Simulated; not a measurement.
**GeNH₃ (quintet): trial inputs and their diagnosis**

2 inputs are run for GeNH₃ (quintet) as typed; the log has to tell whether the result can be used and what must change.

Method: the settings change from run to run; program: unnamed code, Gaussian basis.

20 further runs of the same task are left out: 1 for a known fault of the program, 8 that didn't finish, 11 set aside as unsound or not needed.

## (1) What is computed

The geometry is a PBE0/def2-TZVP stationary point (not a proven minimum) of the parent state, kept for this charge and spin. No spin-orbit coupling is included. The filled d shell of Ge may be among the frozen orbitals whatever the setting's name suggests; the logs give the count.

5 atoms, charge 0, spin multiplicity 5.

Atoms are counted from 1 here; the program's logs count them from 0.

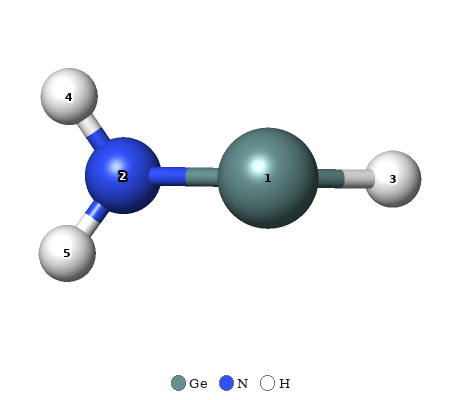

The geometry (germanium teal, nitrogen blue, hydrogen white); atoms are numbered from 1 in the order of the file.

## (2) Attempt 1

The input, in.yaml:

```yaml
crystal:
  periodic: [false, false, false]
  atoms:
    - {symbol: Ge, position_ang: [0.000000, 0.044402, 0.330415]}
    - {symbol: N, position_ang: [0.000000, -0.159538, -1.505832]}
    - {symbol: H, position_ang: [0.000001, -1.318371, 1.090661]}
    - {symbol: H, position_ang: [0.825986, 0.167726, -1.988690]}
    - {symbol: H, position_ang: [-0.825986, 0.167724, -1.988690]}
basis:
  gaussian: {orbitals: cc-pVDZ}
magnetization: {spin_polarized: false, initial_magnetization: 4}
correlation: {method: fic_mrcisd_q, electrons: outside_noble_gas}
accuracy: high
output: {forces: true}
```

Started as:

```console
$ dft run in.yaml --threads 1 --pin off --events-out ev --progress --plain --max-ram 2393MiB
```

Standard output:

```text
Error: this correlation method needs an active space: name one as the reference
```

It took 0.03 s on 1 thread of Arm Neoverse V1, shared host.

**Diagnosis.** The run was refused. This method needs an active space and has none. Cure: add an active_space block.

## (3) Attempt 2

The input, in.yaml:

```yaml
crystal:
  periodic: [false, false, false]
  atoms:
    - {symbol: Ge, position_ang: [0.050000, -0.159538, -1.505832]}
    - {symbol: N, position_ang: [0.000000, -0.159538, -1.505832]}
    - {symbol: H, position_ang: [0.000001, -1.318371, 1.090661]}
    - {symbol: H, position_ang: [0.825986, 0.167726, -1.988690]}
    - {symbol: H, position_ang: [-0.825986, 0.167724, -1.988690]}
basis:
  gaussian: {orbitals: cc-pVDZ, point_charges: [{charge: -1.00, position_ang: [3.550, 0.242, 0.894]}]}
magnetization: {spin_polarized: false, initial_magnetization: 4}
hamiltonian: {xc: hf}
scf: {lower_state_search: light}
output: {orbitals: {seedname: orbitals}}
```

Launched as before.

Standard output, cut to the lines that bear on the results:

```text
Functional definition: HF
  name "HF"
  cite "Fock, Z. Phys. 61, 126 (1930) doi:10.1007/BF01340294"
  parent pbe
[...]
585 factors; integrals over basis functions are off by at most 8.3e-4 eV
[...]
a density is far from that of the atoms, so the factors are made again for it
655 factors; integrals over basis functions are off by at most 4.0e-4 eV
mean field -13639.38221824 eV, -501.2380514150 hartree, gradient 5.8e-6 eV, S^2 6.000000; 0 other end points of the search recorded, 0 dependent functions left out
reference -13639.38221824 eV, -501.2380514150 hartree; 23, 19 occupied and 33, 37 virtual orbitals, 655 factors
Total energy: -13639.38221824 eV, -501.2380514150 hartree
```

Run time: 6 s. Hardware: 1 thread of Arm Neoverse V1, shared host.

Diagnosis: The run converged, which proves nothing about the input. One atom lies on top of another. The shortest distance is 0.05 Å, against 1.01 Å in the geometry of step 1. Its energy belongs to another geometry. To mend it, restore its position.

## (4) How the runs ended

```csv
attempt,level,ended,cause,time
1,'fic_mrcisd_q'/cc-pVDZ,refused,this method needs an active space and has none,0.03 s
2,HF/cc-pVDZ,converged,one atom lies on top of another,6 s
```

1 refused, 1 converged. The input that converges on a wrong geometry or spin is the dangerous one: no error points at it, so geometry and ⟨S²⟩ have to be checked.
